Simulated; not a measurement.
## Single-point calculation of TaO₃

System: TaO₃ (Pm-3m, 4 atoms in the cell).
Method: DFT r2SCAN, scalar-relativistic, plane waves, PAW, spin-polarised.

The structure derives from a Materials Project entry. Figures and captions count atoms from 1; the log counts them from 0 in places.

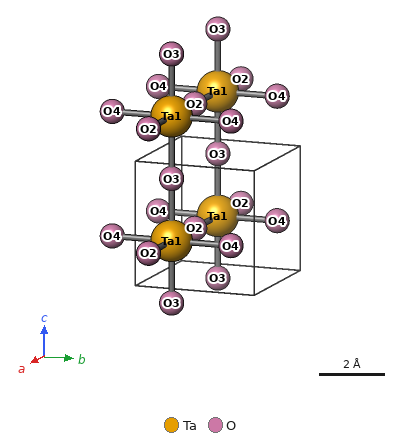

The structure (ball-and-stick view of the cell of the calculation, repeated 2 × 1 × 2, seen slightly off an axis; atoms are numbered from 1 in the order of the input). An atom can appear more than once, as a periodic image. Near neighbours in the periodic cell (some may lie outside the picture): Ta has 6 O at 1.98 Å; O has 2 Ta at 1.98 Å.

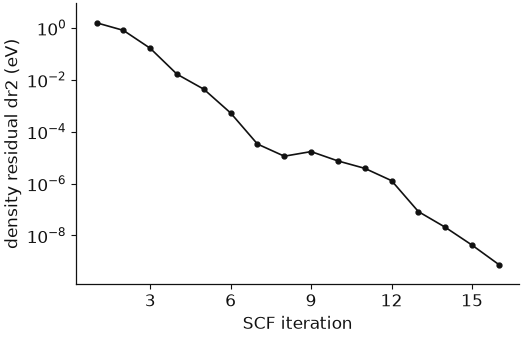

Convergence of the self-consistent field: density residual dr2 against the SCF iteration. The residual falls almost steadily, with no more than small rises.

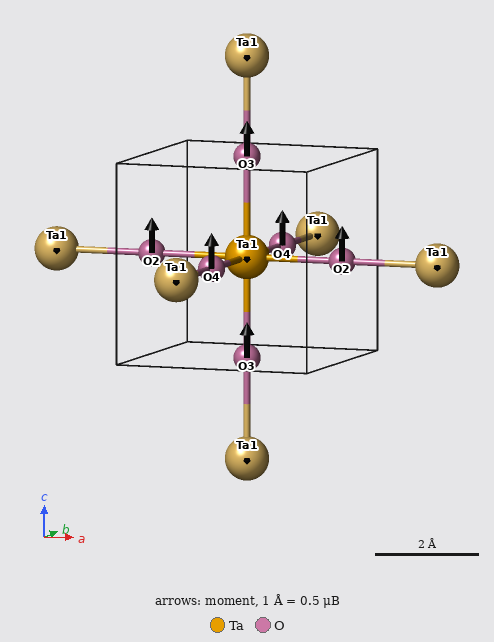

Magnetic moments of the sites as black arrows (ball-and-stick view of the cell of the calculation, seen slightly off an axis; neighbours outside the cell are drawn fainter; atoms are numbered from 1 in the order of the input); small moments hardly show. The run is collinear, so the axis drawn is arbitrary. Site moments: all 3 O atoms (0.35 μB); Ta1 (−0.06 μB). They are counted near the atoms and needn't add up to the moment of the cell.

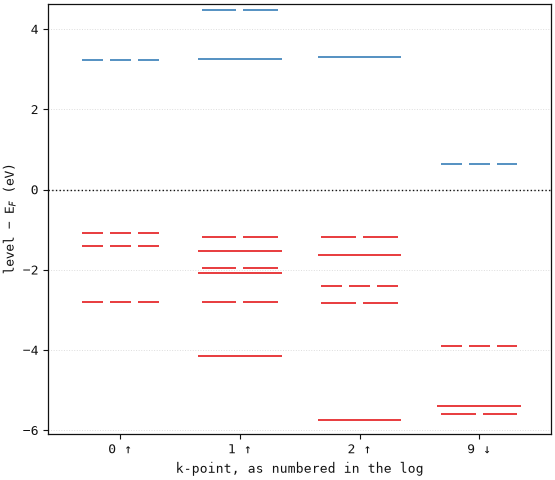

Kohn–Sham levels near the Fermi level (dotted) at the few k-points that the log prints; levels within 0.02 eV of each other stand side by side. The system is metallic on the full mesh.

These pictures come from the run below.

## Input
```yaml
crystal:
  lattice:
    - [3.96034437, 0.0, 0.0]
    - [0.0, 3.96034437, 0.0]
    - [0.0, 0.0, 3.96034437]
  atoms:
    - { symbol: Ta, position: [0.5, 0.5, 0.5] }
    - { symbol: O, position: [0.0, 0.5, 0.5], spin: 1.0 }
    - { symbol: O, position: [0.5, 0.5, 0.0], spin: 1.0 }
    - { symbol: O, position: [0.5, 0.0, 0.5], spin: 1.0 }
basis:
  ecutwfc: 500
kpoints:
  mp_grid: { grid: [4, 4, 4] }
hamiltonian:
  xc: r2scan
scf:
  occupations: { method: gaussian, width: 0.1 }
  lower_state_search: "off"
output:
  forces: true
  stress: true
  eigenvalues: true
  populations: true
magnetization:
  spin_polarized: true
```

Command:
```bash
dft run input.yaml --threads 2 --pin off --max-ram 5120MiB --backend cpu --events-out ev --progress --plain --runs-dir out
```

## Output
```
Engine: dft, x86_64-unknown-linux-gnu
Pseudopotentials: kind: paw
Pseudopotential: Ta, paw, valence charge 13, recommended cutoff 500 eV (meta_gga), Ta.paw
Pseudopotential: O, paw, valence charge 6, recommended cutoff 500 eV (meta_gga), O.paw
Functional definition: r2SCAN
  parameter k0 = 0.174
  parameter k1 = 0.065
  parameter a1 = 4.9479
  exchange = r2scan_x(k0 = k0, k1 = k1, a1 = a1)
  correlation = r2scan_c
Crystal: 4 atoms, lattice volume = 62.115 Å³
Basis set: ecut = 500 eV, 1575 PW (Γ), exchange–correlation on 120×120×120 points (64 copies of the dense FFT grid, shifted against one another)
Bands: 21, of which v1, the nominal top of the filled ones, is band 16 counted from 1 (15 counted from 0)
Symmetry: 48 space group operations
Space group: Pm-3m (ITA 221), of the structure as read, at distance tolerance 4.0e-5 Å
Magnetic group: BNS 221.92 (UNI 1594), of the structure as read, at distance tolerance 4.0e-5 Å
k-points: 10 of 64
Non-local potential: Ta, projectors of the file, l = 0: 3, l = 1: 2, l = 2: 2, l = 3: 1
Non-local potential: O, projectors of the file, l = 0: 2, l = 1: 2, l = 2: 1
PAW form: soft (Blöchl's): semilocal exchange-correlation on the pseudo side does not see the compensation charge
PAW frozen core: Ta, regenerated for the run's functional (the file was generated under x = pbe(κ = 0.804, μ = 0.2195149727645171), c = pbe(β = 0.06672455060314922))
PAW frozen core: O, regenerated for the run's functional (the file was generated under x = pbe(κ = 0.804, μ = 0.2195149727645171), c = pbe(β = 0.06672455060314922))
PAW one-centre angular grid: Ta, 590 points (default); XC on 160 Gauss nodes
PAW one-centre angular grid: O, 302 points (default); XC on 160 Gauss nodes
Initial density: superposition of atomic densities (chi_scale 0.1, normalization cell, long waves kept (reshape's long-wave potential 0.00 eV rms))
Starting moments: Σ|m| = 3 μB on 3 of 4 sites
Initial wavefunctions: pseudopotential atomic-orbital guess
Functional: x = r2scan, c = r2scan; τ floored in thin density (d = 2e-4 eV/Å³)
SCF iter   1: F=-11651.362951 eV  HF=-11651.354606 eV  |F-HF|=8.35e-3  |Δ(HF+E_count)|=         —  Δρ=5.77e-2 (↑2.94e-2 ↓5.77e-2)  dr2=1.56e0  dr2_τ=9.92e-2  dr2_m=7.03e-1  M=1.000 μB ∫|m|=1.593 μB  β_m=0.30  ethr=3.10e-3  ⟨swp⟩=5.5  Hψ=2077  notcnv=0
preconditioner: auto → Kerker (q_TF=auto, 2.430 Å⁻¹)  [metal: Δε(μ)=0.106 eV  Ē_g=13.219 eV  σ=0.100 eV  W_gap=0.50  n_scr=18 (ndim 8)  ℏωp=22.6 eV  f_vac=0.134  D(μ)=3.52/eV (n_scr^D=32)]
spin=Collinear: Kerker preconditioning applied to the charge; magnetization (m = ρ↑ − ρ↓) channel mixes plain (no charge-response kernel on spin).
SCF iter   2: F=-11651.625912 eV  HF=-11651.502131 eV  |F-HF|=1.24e-1  |Δ(HF+E_count)|=   1.48e-1  Δρ=4.04e-2 (↑2.46e-2 ↓4.04e-2)  dr2=7.98e-1  dr2_τ=1.59e-2  dr2_m=3.77e-1  M=1.000 μB ∫|m|=1.518 μB  β_m=0.30  ethr=3.10e-3  ⟨swp⟩=2.0  Hψ=739  notcnv=0  defer=21  κ⁻¹=1.0e0(r=1)
preconditioner: auto → Resta (q_TF=auto, 2.430 Å⁻¹)  ε∞=4.0  [insulator: Δε(μ)=0.109 eV  Ē_g=13.090 eV  σ=0.100 eV  W_gap=0.50  n_scr=18 (ndim 8)  ℏωp=22.6 eV  f_vac=0.141  D(μ)=3.44/eV (n_scr^D=26)  ε∞_Penn≈4.0]
spin=Collinear: Resta preconditioning applied to the charge; magnetization (m = ρ↑ − ρ↓) channel mixes plain (no charge-response kernel on spin).
SCF iter   3: F=-11651.743147 eV  HF=-11651.635406 eV  |F-HF|=1.08e-1  |Δ(HF+E_count)|=   1.33e-1  Δρ=2.12e-2 (↑2.05e-2 ↓2.12e-2)  dr2=1.63e-1  dr2_τ=6.14e-3  dr2_m=2.00e-1  M=1.000 μB ∫|m|=1.484 μB  β_m=0.30  ethr=2.57e-3  ⟨swp⟩=2.5  Hψ=765  notcnv=0  defer=21  κ⁻¹=2.8e-2(r=2)
SCF iter   4: F=-11651.775203 eV  HF=-11651.702259 eV  |F-HF|=7.29e-2  |Δ(HF+E_count)|=   6.69e-2  Δρ=1.48e-2 (↑1.48e-2 ↓1.33e-2)  dr2=1.63e-2  dr2_τ=2.42e-3  dr2_m=1.08e-1  M=1.000 μB ∫|m|=1.439 μB  β_m=0.30  ethr=5.27e-4  ⟨swp⟩=2.4  Hψ=788  notcnv=0  defer=21  κ⁻¹=6.2e-4(r=3)
SCF iter   5: F=-11651.778083 eV  HF=-11651.742805 eV  |F-HF|=3.53e-2  |Δ(HF+E_count)|=   4.05e-2  Δρ=1.03e-2 (↑1.00e-2 ↓1.03e-2)  dr2=4.31e-3  dr2_τ=8.25e-4  dr2_m=5.80e-2  M=1.000 μB ∫|m|=1.415 μB  β_m=0.30  ethr=5.25e-5  ⟨swp⟩=2.0  Hψ=661  notcnv=0  defer=20  κ⁻¹=3.9e-4(r=4)
SCF iter   6: F=-11651.779938 eV  HF=-11651.761944 eV  |F-HF|=1.80e-2  |Δ(HF+E_count)|=   1.91e-2  Δρ=7.70e-3 (↑7.25e-3 ↓7.70e-3)  dr2=5.22e-4  dr2_τ=4.84e-4  dr2_m=3.16e-2  M=1.000 μB ∫|m|=1.395 μB  β_m=0.30  ethr=1.39e-5  ⟨swp⟩=2.1  Hψ=701  notcnv=0  defer=20  κ⁻¹=2.4e-5(r=5)
SCF iter   7: F=-11651.781051 eV  HF=-11651.771920 eV  |F-HF|=9.13e-3  |Δ(HF+E_count)|=   9.98e-3  Δρ=5.59e-3 (↑5.59e-3 ↓5.55e-3)  dr2=3.32e-5  dr2_τ=2.81e-4  dr2_m=1.77e-2  M=1.000 μB ∫|m|=1.379 μB  β_m=0.30  ethr=1.68e-6  ⟨swp⟩=2.2  Hψ=773  notcnv=0  defer=20  κ⁻¹=1.0e-6(r=6)
SCF iter   8: F=-11651.781678 eV  HF=-11651.776681 eV  |F-HF|=5.00e-3  |Δ(HF+E_count)|=   4.76e-3  Δρ=4.20e-3 (↑4.20e-3 ↓4.16e-3)  dr2=1.13e-5  dr2_τ=1.67e-4  dr2_m=9.96e-3  M=1.000 μB ∫|m|=1.367 μB  β_m=1.20  ethr=1.07e-7  ⟨swp⟩=3.0  Hψ=815  notcnv=0  defer=19
Mixer restart at iter 8: flushing history
spin-set hold released at iteration 8 (site moments contracting): the magnetisation degrees of freedom join the quasi-Newton model from the next iteration; the mixer history was flushed
SCF iter   9: F=-11651.782256 eV  HF=-11651.781505 eV  |F-HF|=7.51e-4  |Δ(HF+E_count)|=   4.82e-3  Δρ=4.01e-4 (↑3.91e-4 ↓4.01e-4)  dr2=1.70e-5  dr2_τ=2.68e-5  dr2_m=8.63e-5  M=1.000 μB ∫|m|=1.338 μB  β_m=1.20  ethr=3.64e-8  ⟨swp⟩=4.2  Hψ=1016  notcnv=0  defer=19  κ⁻¹=1.0e0(r=1)
SCF iter  10: F=-11651.782516 eV  HF=-11651.781972 eV  |F-HF|=5.43e-4  |Δ(HF+E_count)|=   4.67e-4  Δρ=2.05e-4 (↑2.02e-4 ↓2.05e-4)  dr2=7.42e-6  dr2_τ=2.02e-6  dr2_m=2.19e-5  M=1.000 μB ∫|m|=1.329 μB  β_m=1.20  ethr=3.64e-8  ⟨swp⟩=3.1  Hψ=884  notcnv=0  defer=19  κ⁻¹=8.4e-3(r=2)
SCF iter  11: F=-11651.782659 eV  HF=-11651.782268 eV  |F-HF|=3.91e-4  |Δ(HF+E_count)|=   2.96e-4  Δρ=7.33e-5 (↑6.00e-5 ↓7.33e-5)  dr2=3.85e-6  dr2_τ=2.53e-7  dr2_m=1.65e-6  M=1.000 μB ∫|m|=1.324 μB  β_m=1.20  ethr=2.39e-8  ⟨swp⟩=3.5  Hψ=899  notcnv=0  defer=19  κ⁻¹=2.6e-4(r=3)
SCF iter  12: F=-11651.782762 eV  HF=-11651.782607 eV  |F-HF|=1.54e-4  |Δ(HF+E_count)|=   3.39e-4  Δρ=3.67e-5 (↑3.54e-5 ↓3.67e-5)  dr2=1.29e-6  dr2_τ=6.47e-8  dr2_m=4.25e-7  M=1.000 μB ∫|m|=1.318 μB  β_m=1.20  ethr=1.24e-8  ⟨swp⟩=3.0  Hψ=904  notcnv=0  defer=19  κ⁻¹=5.8e-5(r=4)
SCF iter  13: F=-11651.782793 eV  HF=-11651.782806 eV  |F-HF|=1.31e-5  |Δ(HF+E_count)|=   1.99e-4  Δρ=7.29e-6 (↑7.29e-6 ↓6.78e-6)  dr2=8.29e-8  dr2_τ=2.13e-9  dr2_m=4.57e-9  M=1.000 μB ∫|m|=1.313 μB  β_m=1.20  ethr=3.23e-10  ⟨swp⟩=8.8  Hψ=2573  notcnv=0  κ⁻¹=3.1e-6(r=5)
SCF iter  14: F=-11651.782792 eV  HF=-11651.782798 eV  |F-HF|=5.54e-6  |Δ(HF+E_count)|=   7.70e-6  Δρ=5.88e-6 (↑4.52e-6 ↓5.88e-6)  dr2=2.07e-8  dr2_τ=1.52e-9  dr2_m=9.40e-9  M=1.000 μB ∫|m|=1.312 μB  β_m=1.20  ethr=2.67e-10  ⟨swp⟩=5.8  Hψ=1691  notcnv=0  κ⁻¹=1.2e-6(r=6)
SCF iter  15: F=-11651.782793 eV  HF=-11651.782793 eV  |F-HF|=2.65e-7  |Δ(HF+E_count)|=   5.16e-6  Δρ=3.07e-6 (↑3.07e-6 ↓2.55e-6)  dr2=4.24e-9  dr2_τ=3.92e-10  dr2_m=2.63e-9  M=1.000 μB ∫|m|=1.313 μB  β_m=1.20  ethr=6.66e-11  ⟨swp⟩=5.9  Hψ=1696  notcnv=0  κ⁻¹=1.8e-7(r=7)
SCF iter  16: F=-11651.782793 eV  HF=-11651.782793 eV  |F-HF|=1.74e-8  |Δ(HF+E_count)|=   4.46e-7  Δρ=1.06e-6 (↑1.06e-6 ↓8.12e-7)  dr2=7.55e-10  dr2_τ=2.34e-11  dr2_m=9.73e-11  M=1.000 μB ∫|m|=1.313 μB  ethr=1.37e-11  ⟨swp⟩=5.9  Hψ=1744  notcnv=0
SCF 1 converged in 16 iterations: F = -11651.782793 eV  dr2 = 7.55e-10
  greatest PAW one-centre occupation: 0.998 electrons in one spin orbital (limit 2), on the Ta atom at site 0 (counted from 0), in its partial waves of l = 0
this state was not tested for a lower state beside it, because the mixer in use, unlike msr1, does not test its closes by its own steps (another_mixer; see scf.mixing.algorithm and scf.lower_state_search)
SCF converged after 16 iterations
Magnetization: 1.0000 μB (16.0000 up, 15.0000 down)
Absolute magnetization: 1.3131 μB (∫|ρ↑−ρ↓|, with the PAW one-centre terms)
Spin contamination: 0.0152 ħ² per cell (⟨S²⟩ above its minimum at these occupations)
Per-site moments (μB) at R_I (Å): [(-0.05947548416491001, 0.8168210263125001), (0.34890203960527727, 0.8168210263125001), (0.3489020396052772, 0.8168210263125001), (0.3489020396052772, 0.8168210263125001)]
Free energy (F): -11651.782793 eV
Harris-Foulkes:  -11651.782793 eV  (|F-HF|=1.74e-8)
Internal energy: -11651.765741 eV  (E = F + TS)
E sigma→0 (E₀):  -11651.774267 eV
Entropy (-TS):   -0.017052 eV (-4.263 meV/atom)
Fermi energy:    3.867103 eV
--- Per-component energies (eV) ---
  E_band       = -379.295682
  E_kinetic    = 883.883486
  E_local      = -2572.030453  (includes V_loc(G=0)·N_el)
  E_nonlocal   = 156.784737
  E_hartree    = 941.624910
  E_xc         = -420.015244
  E_vxc        = -533.046066  (∫ρ·V_xc dr)
  E_paw        = -8901.990284  (= ΣΔE_a)
  E_vpaw       = -230.010759  (= ΣTr[D̂ρ^β])
  E_aug_tail   = 0.003093  (compensation charges beyond the density's cutoff)
  E_vtau       = 31.870449  (kinetic-family band-sum trace: ∫τ·v_τ [+ j·A + Jᵃ·Aᵃ] dr)
  E_ewald      = -1739.173883
  E_core_change = -0.852103  (= ΣΔE_core)
  E_smearing   = -0.017052  (= −TS)
  E_closure    = -0.000000  (closes the sum)
  Σ components = -11651.782793   (vs F -11651.782793, Δ=0.00e0)
--- Forces (eV/Å), atoms counted from 1 ---
  atom   1  Ta     0.00000000     0.00000000     0.00000000
  atom   2  O      0.00000000    -0.00000000    -0.00000000
  atom   3  O     -0.00000000    -0.00000000     0.00000000
  atom   4  O     -0.00000000    -0.00000000     0.00000000
  max |Σ_I F_I| component: 2.52e-29 eV/Å
--- Stress (GPa, compression-positive) ---
       -4.635616       0.000000       0.000000
        0.000000      -4.635616       0.000000
        0.000000       0.000000      -4.635616
  P = ⅓ Tr σ = -4.6356 GPa (-46.356 kbar)
--- Band table (eV; the first three rows and the last of 20) ---
  k-point 0 ↑: bands = ["-65.2984", "-31.0852", "-31.0852", "-31.0852", "-15.0912", "-14.4713", "-14.4713", "1.0749", "1.0749", "1.0749", "2.4523", "2.4523", "2.4523", "2.7723", "2.7723", "2.7723", "7.1011", "7.1011", "7.1011", "10.8728", "11.3368"]
  k-point 1 ↑: bands = ["-65.2981", "-31.1422", "-31.0832", "-31.0832", "-14.9345", "-14.4644", "-14.0658", "-0.2747", "1.0696", "1.0696", "1.7914", "1.9001", "1.9001", "2.3430", "2.6934", "2.6934", "7.1323", "8.3419", "8.3419", "11.3494", "11.6843"]
  k-point 2 ↑: bands = ["-65.2978", "-31.1982", "-31.0812", "-31.0812", "-14.8693", "-14.4573", "-13.4860", "-1.8682", "1.0376", "1.0376", "1.4577", "1.4694", "1.4694", "2.2369", "2.6891", "2.6891", "7.1641", "9.5107", "9.5107", "11.3614", "13.2945"]
  k-point 9 ↓: bands = ["-65.3659", "-31.2827", "-31.2827", "-31.2827", "-12.6670", "-12.6670", "-12.6670", "-1.7287", "-1.7287", "-1.5215", "-0.0391", "-0.0391", "-0.0391", "4.5031", "4.5031", "4.5031", "11.2058", "11.2058", "11.2058", "13.4689", "17.5414"]
--- Löwdin populations: 4 sites ---
  site symbol       q [e]    m [muB]
     0     Ta     11.1176    -0.1928
     1      O      6.5839     0.4014
     2      O      6.5839     0.4014
     3      O      6.5839     0.4014
  spilling = 0.004213 (of n_electrons = 31.000000)
```

## File populations.tsv
```
# site	symbol	l	j	q_up	q_dn
# orbitals = lowdin
# n_electrons = 31.000000
# spilling = 0.004213
0	Ta	0_5S	-	0.987862	0.987671
0	Ta	0_6S	-	0.211294	0.223246
0	Ta	1_5P	-	2.992199	2.991840
0	Ta	2_5D	-	1.271059	1.452409
1	O	0_2S	-	0.886145	0.879476
1	O	1_2P	-	2.606525	2.211788
2	O	0_2S	-	0.886145	0.879476
2	O	1_2P	-	2.606525	2.211788
3	O	0_2S	-	0.886145	0.879476
3	O	1_2P	-	2.606525	2.211788
```

## Key numbers

| quantity | value |
| --- | --- |
| outcome | converged |
| space group (tolerance 0.01 Å) | Pm-3m (221) |
| electrons treated | 31 |
| free energy | −11651.7828 eV |
| Fermi energy | 3.867 eV |
| gap on the k-point mesh | none (metallic) |
| net moment of the cell | 1.00 μB |
| integrated absolute moment | 1.31 μB |
| pressure | −4.64 GPa |
| largest force (length of the vector) | under 0.001 eV/Å |
| hardware | 2 threads of AMD EPYC (Zen 5), 32 GiB of memory available, shared host |
| wall time | 2.1 s (CPU time 3.9 s) |
| peak memory | 0.47 GiB |

## Remarks

The electronic state found may not be the lowest one. Warnings of the run: the state was not tested for a lower one. Spin–orbit coupling is left out, which matters for Ta.
